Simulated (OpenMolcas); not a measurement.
# Co³⁺: multiconfigurational calculation

- system: Co³⁺, among 4 point charges of −2 e at 2.14 Å, square (D4h), whose field is part of the energies.
- method: state-averaged SS-CASPT2, IPEA shift 0.25, imaginary shift 0.1 hartree, closed shells 3s 3p correlated, active space 6 electrons in the shell 3d, basis ANO-RCC-VDZP, DKH2 scalar Hamiltonian, spin-orbit coupling by RASSI with atomic mean-field integrals (OpenMolcas)

### The input
```
&GATEWAY
Coord
1

Co 0.0 0.0 0.0
Basis=ANO-RCC-VDZP
Group=XYZ
NoMove
AngMom=0.0 0.0 0.0
AMFI
XField
2 Angstrom 0
2.140000 0.000000 0.000000 -2.000000
0.000000 2.140000 0.000000 -2.000000
&SEWARD
&RASSCF
FileOrb=start.orb
Symmetry=1
Spin=5
nActEl=6 0 0
Inactive=3 6
Ras2=5 0
CIRoot=5 5 1
SDav=5
CIMx=300
Iter=120 100
PrWF=0.3
OrbListing=Nothing
MaxOrb=0
>>> COPY $Project.JobIph JOB001
&RASSCF
FileOrb=start.orb
Symmetry=1
Spin=3
nActEl=6 0 0
Inactive=3 6
Ras2=5 0
CIRoot=45 45 1
SDav=45
CIMx=300
Iter=120 100
PrWF=0.3
OrbListing=Nothing
MaxOrb=0
>>> COPY $Project.JobIph JOB002
&RASSCF
FileOrb=start.orb
Symmetry=1
Spin=1
nActEl=6 0 0
Inactive=3 6
Ras2=5 0
CIRoot=50 50 1
SDav=50
CIMx=300
Iter=120 100
PrWF=0.3
OrbListing=Nothing
MaxOrb=0
>>> COPY $Project.JobIph JOB003
&RASSI
NrOfJobIphs=3 5 45 50
1 2 3 4 5
1 2 3 4 5 6 7 8 9 10 11 12 13 14 15 16 17 18 19 20 21 22 23 24 25 26 27
28 29 30 31 32 33 34 35 36 37 38 39 40 41 42 43 44 45
1 2 3 4 5 6 7 8 9 10 11 12 13 14 15 16 17 18 19 20 21 22 23 24 25 26 27
28 29 30 31 32 33 34 35 36 37 38 39 40 41 42 43 44 45 46 47 48 49 50
IphNames
JOB001
JOB002
JOB003
EJob
SpinOrbit
DIPRint=1.0
SOCoupling=1000.0
Subsets=2
Property=9
'ANGMOM' 1 'ANGMOM' 2 'ANGMOM' 3 'MLTPL  1' 1 'MLTPL  1' 2 'MLTPL  1' 3
'AMFI' 1 'AMFI' 2 'AMFI' 3
SOProperty=3
'ANGMOM' 1 'ANGMOM' 2 'ANGMOM' 3
>>> COPY JOB001 $Project.JobIph
&CASPT2
Multistate=5 1 2 3 4 5
NoMult
Frozen=2 3
IPEA=0.25
Imaginary=0.1
MaxIter=60
WThr=0.0 0.3 0.05
PrWF=0.5
NoMix
>>> COPY JOB002 $Project.JobIph
&CASPT2
Multistate=45 1 2 3 4 5 6 7 8 9 10 11 12 13 14 15 16 17 18 19 20 21 22
23 24 25 26 27 28 29 30 31 32 33 34 35 36 37 38 39 40 41 42 43 44 45
NoMult
Frozen=2 3
IPEA=0.25
Imaginary=0.1
MaxIter=60
WThr=0.0 0.3 0.05
PrWF=0.5
NoMix
>>> COPY JOB003 $Project.JobIph
&CASPT2
Multistate=50 1 2 3 4 5 6 7 8 9 10 11 12 13 14 15 16 17 18 19 20 21 22
23 24 25 26 27 28 29 30 31 32 33 34 35 36 37 38 39 40 41 42 43 44 45 46
47 48 49 50
NoMult
Frozen=2 3
IPEA=0.25
Imaginary=0.1
MaxIter=60
WThr=0.0 0.3 0.05
PrWF=0.5
NoMix
```

The file start.orb holds starting orbitals from an earlier step. A driver script formed the levels outside the program, from RASSI's spin-orbit matrix and the CASPT2 energies (for multi-state variants, the effective Hamiltonian), averaged over the components of each term or state. The log and the time are those of the CASPT2 step.

Run as:
```bash
OMP_NUM_THREADS=1 MOLCAS_MEM=1689 MOLCAS_PROJECT=a pymolcas a.inp > a.log  # once for each step of the input, in one work folder
```

### Log (extracts)
```
--- CASPT2 ---
Orbital specifications:
      -----------------------

      Symmetry species                           1   2
                                                ag  au
      Frozen orbitals                            2   3
      Inactive orbitals                          1   3
      Active orbitals                            5   0
      Secondary orbitals                         7  13
      Deleted orbitals                           0   0
      Number of basis functions                 15  19
Type of calculation                        SS-CASPT2
      Fock operator                              state-specific
      IPEA shift                                 0.25
      Real shift                                 0.00
      Imaginary shift                            0.10
      The input orbitals will be transformed to quasi-canonical
Reference energy:       -1395.8073458172
      E2 (Non-variational):      -0.3105158643
      Shift correction:          -0.0000836887
      E2 (Variational):          -0.3105995530
      Total energy:           -1396.1179453703
      Residual norm:              0.0000001632
      Reference weight:           0.95640
      Contributions to the CASPT2 correlation energy
      Active & Virtual Only:         -0.0946621833
      One Inactive Excited:          -0.1499990820
      Two Inactive Excited:          -0.0658545991
Reference energy:       -1395.7977356394
      E2 (Non-variational):      -0.3093653199
      Shift correction:          -0.0000832199
      E2 (Variational):          -0.3094485398
      Total energy:           -1396.1071841792
      Residual norm:              0.0000003646
      Reference weight:           0.95671
      Contributions to the CASPT2 correlation energy
      Active & Virtual Only:         -0.0938522523
      One Inactive Excited:          -0.1496500887
      Two Inactive Excited:          -0.0658629788
::    CASPT2 Root  1     Total energy:  -1396.11794537
::    CASPT2 Root  2     Total energy:  -1396.10718418
::    CASPT2 Root  3     Total energy:  -1396.10718418
::    CASPT2 Root  4     Total energy:  -1396.07597534
::    CASPT2 Root  5     Total energy:  -1396.06242730
--- CASPT2 ---
Orbital specifications:
      -----------------------

      Symmetry species                           1   2
                                                ag  au
      Frozen orbitals                            2   3
      Inactive orbitals                          1   3
      Active orbitals                            5   0
      Secondary orbitals                         7  13
      Deleted orbitals                           0   0
      Number of basis functions                 15  19
Type of calculation                        SS-CASPT2
      Fock operator                              state-specific
      IPEA shift                                 0.25
      Real shift                                 0.00
      Imaginary shift                            0.10
      The input orbitals will be transformed to quasi-canonical
Reference energy:       -1395.6849402957
      E2 (Non-variational):      -0.3146691883
      Shift correction:          -0.0000828364
      E2 (Variational):          -0.3147520247
      Total energy:           -1395.9996923204
      Residual norm:              0.0000005294
      Reference weight:           0.95620
      Contributions to the CASPT2 correlation energy
      Active & Virtual Only:         -0.0944625413
      One Inactive Excited:          -0.1569308390
      Two Inactive Excited:          -0.0632758079
Reference energy:       -1395.6836159481
      E2 (Non-variational):      -0.3153781791
      Shift correction:          -0.0000846067
      E2 (Variational):          -0.3154627859
      Total energy:           -1395.9990787339
      Residual norm:              0.0000007331
      Reference weight:           0.95587
      Contributions to the CASPT2 correlation energy
      Active & Virtual Only:         -0.0947052057
      One Inactive Excited:          -0.1579230649
      Two Inactive Excited:          -0.0627499086
::    CASPT2 Root  1     Total energy:  -1395.99969232
::    CASPT2 Root  2     Total energy:  -1395.99907873
::    CASPT2 Root  3     Total energy:  -1395.99907873
::    CASPT2 Root  4     Total energy:  -1395.99659531
::    CASPT2 Root  5     Total energy:  -1395.99610350
::    CASPT2 Root  6     Total energy:  -1395.99610350
::    CASPT2 Root  7     Total energy:  -1395.99700012
::    CASPT2 Root  8     Total energy:  -1395.99244682
::    CASPT2 Root  9     Total energy:  -1395.98753720
::    CASPT2 Root 10     Total energy:  -1395.98753720
::    CASPT2 Root 11     Total energy:  -1395.98848243
::    CASPT2 Root 12     Total energy:  -1395.99021774
::    CASPT2 Root 13     Total energy:  -1395.99021774
::    CASPT2 Root 14     Total energy:  -1395.99043256
::    CASPT2 Root 15     Total energy:  -1395.98776755
::    CASPT2 Root 16     Total energy:  -1395.98520606
::    CASPT2 Root 17     Total energy:  -1395.98189501
::    CASPT2 Root 18     Total energy:  -1395.98189501
::    CASPT2 Root 19     Total energy:  -1395.97458746
::    CASPT2 Root 20     Total energy:  -1395.97458746
::    CASPT2 Root 21     Total energy:  -1395.96891950
::    CASPT2 Root 22     Total energy:  -1395.97136372
::    CASPT2 Root 23     Total energy:  -1395.95642598
::    CASPT2 Root 24     Total energy:  -1395.95642599
::    CASPT2 Root 25     Total energy:  -1395.95307240
::    CASPT2 Root 26     Total energy:  -1395.94427242
::    CASPT2 Root 27     Total energy:  -1395.94427242
::    CASPT2 Root 28     Total energy:  -1395.94252893
::    CASPT2 Root 29     Total energy:  -1395.94389416
::    CASPT2 Root 30     Total energy:  -1395.94226625
--- CASPT2 ---
Orbital specifications:
      -----------------------

      Symmetry species                           1   2
                                                ag  au
      Frozen orbitals                            2   3
      Inactive orbitals                          1   3
      Active orbitals                            5   0
      Secondary orbitals                         7  13
      Deleted orbitals                           0   0
      Number of basis functions                 15  19
Type of calculation                        SS-CASPT2
      Fock operator                              state-specific
      IPEA shift                                 0.25
      Real shift                                 0.00
      Imaginary shift                            0.10
      The input orbitals will be transformed to quasi-canonical
Reference energy:       -1395.6337593614
      E2 (Non-variational):      -0.3169087684
      Shift correction:          -0.0000855848
      E2 (Variational):          -0.3169943532
      Total energy:           -1395.9507537146
      Residual norm:              0.0000004043
      Reference weight:           0.95531
      Contributions to the CASPT2 correlation energy
      Active & Virtual Only:         -0.0940170696
      One Inactive Excited:          -0.1649307770
      Two Inactive Excited:          -0.0579609218
Reference energy:       -1395.6335681637
      E2 (Non-variational):      -0.3171013272
      Shift correction:          -0.0000857321
      E2 (Variational):          -0.3171870592
      Total energy:           -1395.9507552230
      Residual norm:              0.0000004136
      Reference weight:           0.95525
      Contributions to the CASPT2 correlation energy
      Active & Virtual Only:         -0.0939836332
      One Inactive Excited:          -0.1654715061
      Two Inactive Excited:          -0.0576461879
::    CASPT2 Root  1     Total energy:  -1395.95075371
::    CASPT2 Root  2     Total energy:  -1395.95075522
::    CASPT2 Root  3     Total energy:  -1395.94272865
::    CASPT2 Root  4     Total energy:  -1395.94272865
::    CASPT2 Root  5     Total energy:  -1395.94054996
::    CASPT2 Root  6     Total energy:  -1395.94017283
::    CASPT2 Root  7     Total energy:  -1395.94017283
::    CASPT2 Root  8     Total energy:  -1395.93960220
::    CASPT2 Root  9     Total energy:  -1395.93002928
::    CASPT2 Root 10     Total energy:  -1395.93565399
::    CASPT2 Root 11     Total energy:  -1395.93073958
::    CASPT2 Root 12     Total energy:  -1395.93073958
::    CASPT2 Root 13     Total energy:  -1395.93235742
::    CASPT2 Root 14     Total energy:  -1395.92285401
::    CASPT2 Root 15     Total energy:  -1395.92412206
::    CASPT2 Root 16     Total energy:  -1395.92412206
::    CASPT2 Root 17     Total energy:  -1395.92195029
::    CASPT2 Root 18     Total energy:  -1395.91191129
::    CASPT2 Root 19     Total energy:  -1395.91093997
::    CASPT2 Root 20     Total energy:  -1395.91093997
::    CASPT2 Root 21     Total energy:  -1395.91095868
::    CASPT2 Root 22     Total energy:  -1395.91742114
::    CASPT2 Root 23     Total energy:  -1395.92441124
::    CASPT2 Root 24     Total energy:  -1395.91246855
::    CASPT2 Root 25     Total energy:  -1395.91170516
::    CASPT2 Root 26     Total energy:  -1395.89497055
::    CASPT2 Root 27     Total energy:  -1395.89497056
::    CASPT2 Root 28     Total energy:  -1395.88668935
::    CASPT2 Root 29     Total energy:  -1395.88668935
::    CASPT2 Root 30     Total energy:  -1395.86762899
```

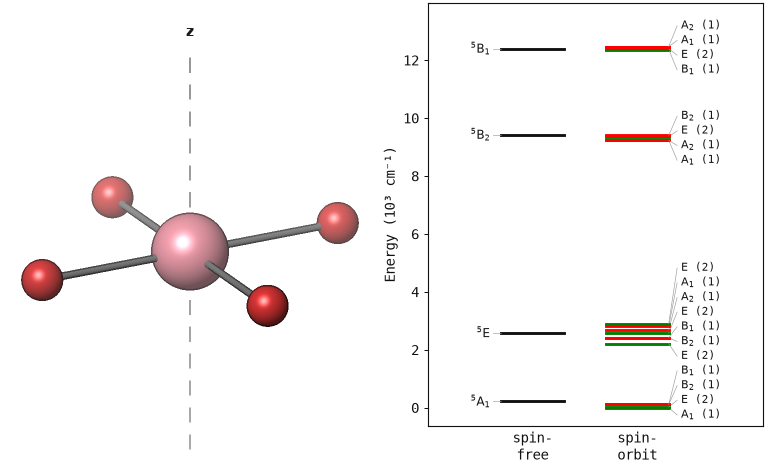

Fig. 1: Co³⁺ (3d⁶) among 4 point charges of −2 e at 2.14 Å, arranged as: square (D4h), with its levels. Labels give the representation in O, Td, D4 or D3 as the site allows (double group for half-integer spin) where it could be assigned and, in brackets, the degeneracy; spin-free states, where drawn, share the zero of the spin-orbit levels. The ground level is A₁, non-degenerate, 100 % from states of spin multiplicity 5. The next level lies at 28 cm⁻¹ (E). The lowest spin-free state is ⁵A₁, from the free-ion D term; of the same spin there follow at 2,360 cm⁻¹ (⁵E), 9,210 cm⁻¹ (⁵B₂) and 12,200 cm⁻¹ (⁵B₁) above it.

### Key numbers

- outcome: converged
- energy of the lowest spin-free term: −1396.11795 hartree
- energy of the lowest spin-orbit level: −1396.11893 hartree
- CASPT2 correlation energy: −0.3106 hartree
- largest spread among components of a term: 0.0 cm⁻¹
- lowest reference weight: 0.947
- hardware: 1 thread of Intel Xeon (Sapphire Rapids), 64 GiB of memory available, shared host
- wall time: 5.3 s

### Remarks

Caveats: point charges lack covalency, field too small at true ligand charges; small active space favours high spin, ground spin may be wrong.
